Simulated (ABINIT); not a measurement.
Two runs on AlN (F-43m).

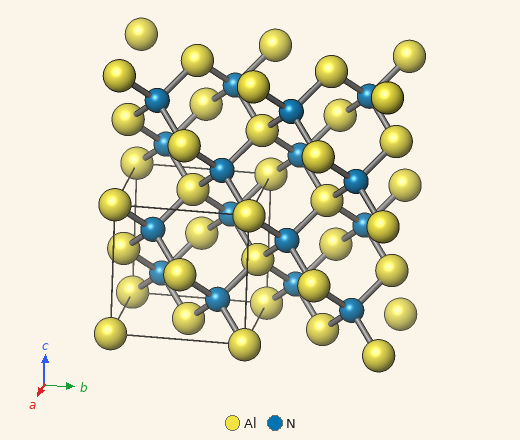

The structure (aluminium yellow, nitrogen blue). Bonds to atoms that aren't drawn are left out. 1×2×2 conventional cells are drawn. Some periodic images of atoms are drawn too.

The structure is cubic, space group F-43m (No. 216). The conventional cell has a = 4.368 Å, b = 4.368 Å, c = 4.368 Å, α = 90.00°, β = 90.00°, γ = 90.00°. Al has 4 N at 1.89 Å nearest. N has 4 Al at 1.89 Å nearest. Farther neighbours and most contacts between anions are not listed.

```
Al N
1.0
     0.00000    2.18399    2.18399
     2.18399    0.00000    2.18399
     2.18399    2.18399    0.00000
Al N
1 1
Direct
  0.00000 0.00000 0.00000
  0.75000 0.75000 0.75000
```

The cell and positions are those that the Materials Project relaxed with its own functionals (PBE, PBE+U or r2SCAN), kept fixed. This is not the form that AlN usually takes at ambient conditions.

The first (ABINIT, G0W0 on LDA, norm-conserving files, 6×6×6 mesh, 104 bands, screening to 244.9 eV, Godby-Needs plasmon pole) moved the gap on the mesh from 3.26 eV to 4.75 eV.

Question: What gap does the second give (ABINIT, evGW on LDA, norm-conserving files, 6×6×6 mesh, 104 bands, screening to 244.9 eV, Godby-Needs plasmon pole, carried to self-consistency)?

5.52 eV, that is +0.77 eV from the first. Updating W too weakens the screening and widens the gap further.

In the updated screening the q = 0 part is built from Kohn-Sham bands under a rigid shift, the other q from the quasiparticle levels.

Measured cost of this study's runs, whether or not they are used above (ABINIT, LDA, AlN, 2 atoms, cutoff 36 Ha), all on 4 MPI ranks of Arm Neoverse V2, shared host:

| run | k-mesh | bands | screening cutoff | frequencies | runs | wall time |
| --- | --- | --- | --- | --- | --- | --- |
| SCF | 8×8×8 | – | – | – | 1 | 3.5 s |
| states at fixed density | 6×6×6 | 112 | – | – | 1 | 11 s |
| screening | 6×6×6 | 104 | 9 Ha | plasmon pole | 1 | 34 s |
| G0W0 self-energy | 6×6×6 | 104 | 9 Ha | plasmon pole | 1 | 13 s |
| screening, one cycle | 6×6×6 | 104 | 9 Ha | plasmon pole | 6 | 3.2 to 36 s each |
| evGW self-energy, one cycle | 6×6×6 | 104 | 9 Ha | plasmon pole | 3 | 8.6 min each |

Each time is that of one step. Some steps read the files of earlier runs, which need not all be listed here.

[Paths, hosts, dates, memory and timing lines, banners, echoed tables and standing remarks are left out of the program output.]

[Logs are printed without paths, hosts, clocks, repeated set-up lines and the standing remarks that a program may print on its own settings, such as how far it seeks lower states.]

[Runs of the session that timed out or met a known fault of the program may be left out.]

[Hosts, paths, dates, database ids (printed as entryN), source tags and the programs' standing remarks are cut or masked in the printed files.]

[G0W0 gaps are taken among the corrected bands and points alone; a level outside them can change the order at an edge.]

[Where the unnamed code stands beside ABINIT at settings called matched, ABINIT's density can come from a denser mesh and the files from another edition; pairs whose starting gaps differed by over 0.03 eV were left out, so agreement reads better than it is.]
